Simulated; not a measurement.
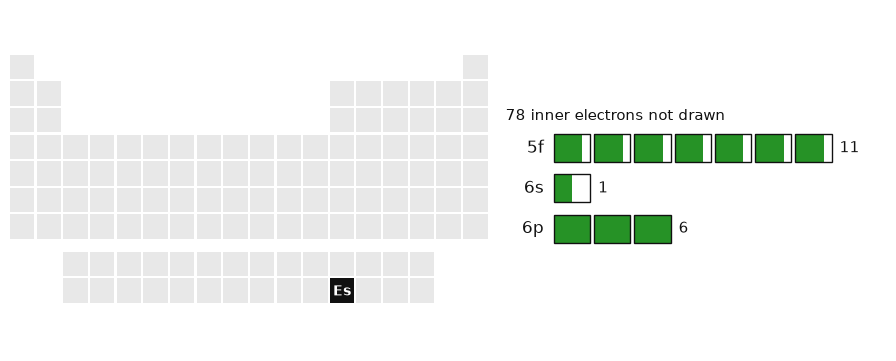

*Left, the place of einsteinium in the periodic table; right, the outer shells as the input fills them: a box for each of the 2l + 1 orbitals, shaded by the share of the shell that is filled, with the electron count at the right.*

**Atomic calculation, with input and output: Es³⁺**

System: the einsteinium ion Es³⁺ in the configuration [Xe] 4f14 5d10 5f11 6s1 6p6 (high spin).
Method: scalar-relativistic Kohn-Sham, PBE, spin-polarised, spherical densities, finite nucleus (the in-house radial solver).

Input file:
```
Z 99
configuration [Xe] 4f14 5d10 5f11 6s1 6p6
relativity scalar-relativistic
functional pbe,pbe
spin polarised
nucleus finite rms 5.8505 fm
c 137.035999084
```

Energies in input and log are in hartree, lengths in bohr (the nuclear radius in fm).

Hardware: 1 CPU thread, shared host.

The program's output:
```
1s      1   1.0000       -5108.78583411
2s      1   1.0000        -984.04909047
2p      1   3.0000        -794.97471376
3s      1   1.0000        -254.95109892
3p      1   3.0000        -203.33400646
3d      1   5.0000        -163.45672410
4s      1   1.0000         -68.40626999
4p      1   3.0000         -51.59288948
4d      1   5.0000         -36.40434584
4f      1   7.0000         -20.94669610
5s      1   1.0000         -16.46909947
5p      1   3.0000         -11.10543943
5d      1   5.0000          -5.94432118
5f      1   7.0000          -1.26321810
6s      1   1.0000          -3.22561205
6p      1   3.0000          -1.94983597
1s      2   1.0000       -5108.78242568
2s      2   1.0000        -984.04666939
2p      2   3.0000        -794.97236209
3s      2   1.0000        -254.93399960
3p      2   3.0000        -203.31592501
3d      2   5.0000        -163.44209902
4s      2   1.0000         -68.39377331
4p      2   3.0000         -51.58178683
4d      2   5.0000         -36.39190032
4f      2   7.0000         -20.92879503
5s      2   1.0000         -16.41806462
5p      2   3.0000         -11.04089340
5d      2   5.0000          -5.86559436
5f      2   4.0000          -1.17683765
6s      2   0.0000          -3.13520338
6p      2   3.0000          -1.88309513
Etot -33790.98875553679
Ekin 41061.57169233261
Encl -86661.19516924585
Eh 12347.900480411407
Exc -539.2657590349561
err 1.8979996012242082e-08
it 15
```

Orbitals:

| orbital | occupation | energy (eV) | ⟨r⟩ (bohr) | outer maximum (bohr) |
| --- | --- | --- | --- | --- |
| 1s up | 1 | −139017.1 | 0.01220 | 0.00707 |
| 1s down | 1 | −139017.1 | 0.01220 | 0.00707 |
| 2s up | 1 | −26777.3 | 0.05115 | 0.0430 |
| 2s down | 1 | −26777.3 | 0.05115 | 0.0430 |
| 2p up | 3 | −21632.4 | 0.04873 | 0.0376 |
| 2p down | 3 | −21632.3 | 0.04873 | 0.0376 |
| 3s up | 1 | −6937.6 | 0.1322 | 0.122 |
| 3s down | 1 | −6937.1 | 0.1322 | 0.122 |
| 3p up | 3 | −5533.0 | 0.1382 | 0.127 |
| 3p down | 3 | −5532.5 | 0.1382 | 0.127 |
| 3d up | 5 | −4447.9 | 0.1262 | 0.104 |
| 3d down | 5 | −4447.5 | 0.1262 | 0.104 |
| 4s up | 1 | −1861.4 | 0.2841 | 0.271 |
| 4s down | 1 | −1861.1 | 0.2841 | 0.271 |
| 4p up | 3 | −1403.9 | 0.3093 | 0.294 |
| 4p down | 3 | −1403.6 | 0.3093 | 0.294 |
| 4d up | 5 | −990.613 | 0.3197 | 0.296 |
| 4d down | 5 | −990.274 | 0.3197 | 0.296 |
| 4f up | 7 | −569.989 | 0.3101 | 0.254 |
| 4f down | 7 | −569.502 | 0.3100 | 0.254 |
| 5s up | 1 | −448.147 | 0.5784 | 0.553 |
| 5s down | 1 | −446.758 | 0.5777 | 0.553 |
| 5p up | 3 | −302.194 | 0.6555 | 0.619 |
| 5p down | 3 | −300.438 | 0.6545 | 0.619 |
| 5d up | 5 | −161.753 | 0.7585 | 0.691 |
| 5d down | 5 | −159.611 | 0.7568 | 0.690 |
| 6s up | 1 | −87.773 | 1.263 | 1.16 |
| 6s down | 0 | −85.313 | 1.270 | 1.16 |
| 6p up | 3 | −53.058 | 1.568 | 1.40 |
| 6p down | 3 | −51.242 | 1.587 | 1.41 |
| 5f up | 7 | −34.374 | 1.096 | 0.846 |
| 5f down | 4 | −32.023 | 1.108 | 0.843 |

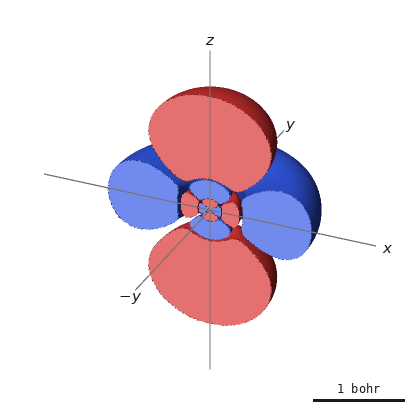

*One occupied orbital of down spin is shown. The surface of constant |ψ| that holds about 95 % of the electron is drawn, red where ψ is positive and blue where it is negative, with the half in front of the xz plane cut away and the cut face painted. The radial function comes from the spherical calculation and is multiplied by a real spherical harmonic; the overall sign is chosen so that the largest lobe of P(r) is positive; at the scalar-relativistic level it is the large component.*

It is 5d(z²) of down spin. It has two nodal cones about z and 2 radial nodes, at r = 0.141 and 0.379 bohr. The outermost maximum of P² lies at 0.690 bohr, ⟨r⟩ = 0.757 bohr, 90 % of the charge lies within 1.10 bohr, and the eigenvalue is −159.6 eV, with 5 electrons in the shell for this spin.

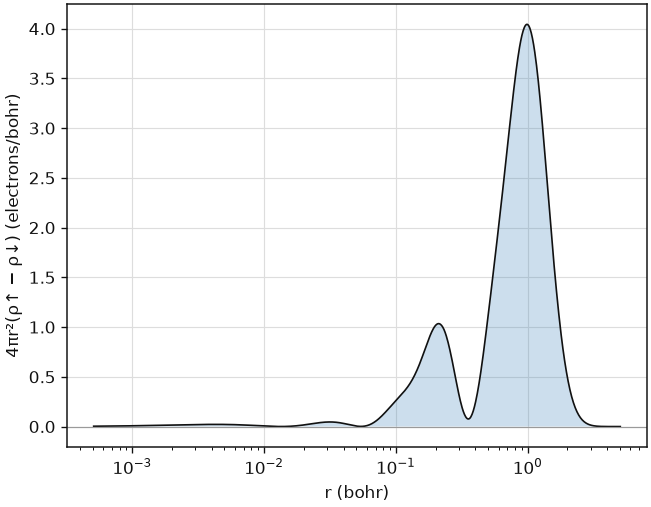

*The radial spin density.*

The curve integrates to 4 unpaired electrons, held by 5f (+3) and 6s (+1). Its largest value, 4.04 electrons/bohr, lies near r = 0.99 bohr. Regions of the opposite sign are negligible.

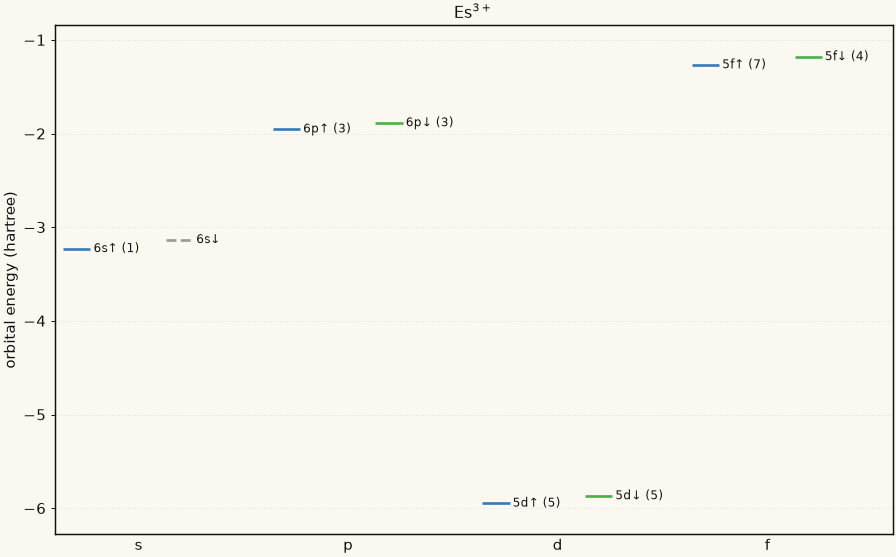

*The outer levels are drawn by angular momentum (occupations in brackets, up spins at the left of each column and down spins at the right, empty levels dashed).*

The highest occupied level is 5f down at −1.18 hartree. The highest 5 occupied levels, from the top down, are 5f down (−1.18 hartree), 5f up (−1.26 hartree), 6p down (−1.88 hartree), 6p up (−1.95 hartree), 6s up (−3.23 hartree). The lowest empty level drawn is 6s down at −3.14 hartree, below the highest occupied one, so this filling isn't the aufbau one. The largest exchange splitting (down less up) among the shells drawn in both spins is that of 6s, 0.0904 hartree. The order isn't aufbau: the empty 6s down level lies under the highest occupied one.

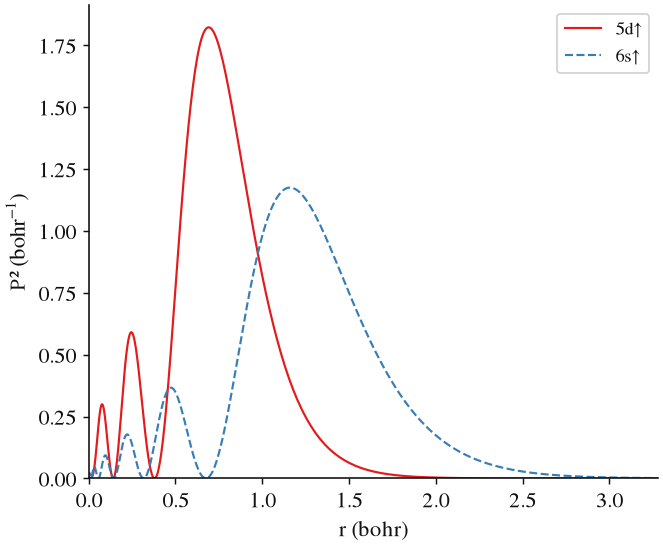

*The radial probability densities P² of 6s up and 5d up.*

5d up: outer maximum at 0.691 bohr, ⟨r⟩ = 0.758 bohr, 2 nodes, eigenvalue −161.8 eV; 6s up: outer maximum at 1.16 bohr, ⟨r⟩ = 1.26 bohr, 5 nodes, eigenvalue −87.8 eV. The innermost lobes are too small to be seen at this scale.

Results in brief:

| quantity | value |
| --- | --- |
| outcome | converged |
| total energy | −33790.9888 hartree |
| kinetic energy | 41061.5717 hartree |
| electron–nucleus energy | −86661.1952 hartree |
| Hartree energy | 12347.9005 hartree |
| exchange–correlation energy | −539.265759 hartree |
| radius at density 0.001 e/bohr³ | 3.36 bohr |
| SCF iterations | 15 |

Time and hardware: the run behind this needed 0.44 s of wall time on one thread (processor not recorded).
